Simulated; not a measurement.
# Ca₂Ge: how pressure changes the gap

Ca₂Ge in the cubic space group Fm3̄m; a = 7.013 Å. The cell was relaxed at a row of set volumes; bands by the unnamed code with LDA.

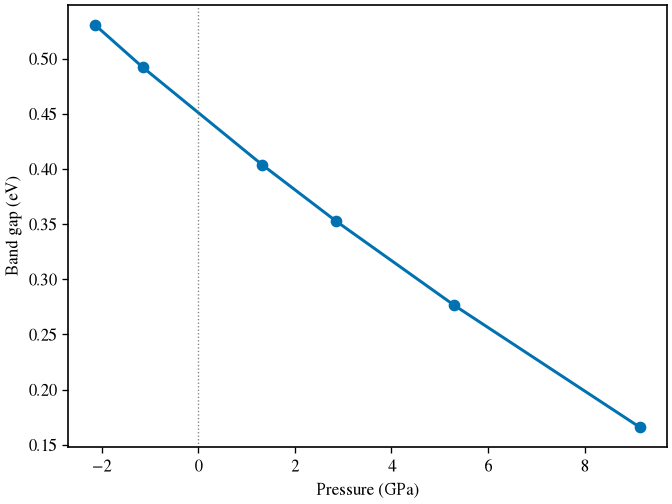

Near zero pressure the gap narrows by about 36 meV/GPa. At 9.1 GPa it has come to 0.17 eV. Negative pressure stands for a crystal that is stretched. The gap itself is probably too small, as LDA gaps mostly are. Spin–orbit coupling is left out. The structure is taken as given: this run doesn't tell whether it is the form that the compound takes at room conditions.

Values given without a source come from calculations.

Measured cost of this study's runs, whether or not they are used above (unnamed code, LDA, Ca2Ge, 3 atoms, cutoff 420 eV), all on 4 threads of Arm Neoverse V2, shared host:

| run | k-mesh | dense mesh | runs | wall time |
| --- | --- | --- | --- | --- |
| SCF | 4×4×4 | – | 1 | 0.37 s |
| cell relaxation | 8×8×8 | – | 2 | 1.6 to 2.4 s each |
| SCF | 8×8×8 | – | 6 | 0.68 to 0.89 s each |
| SCF, dense-mesh levels and bands, from a saved state | 8×8×8 | 10×10×10 | 5 | 1.7 to 1.9 s each |
| SCF and states at listed k-points, from a saved state | 8×8×8 | – | 6 | 2 to 3.1 s each |
| SCF, dense-mesh levels and bands, from a saved state | 8×8×8 | 12×12×12 | 1 | 1.9 s |
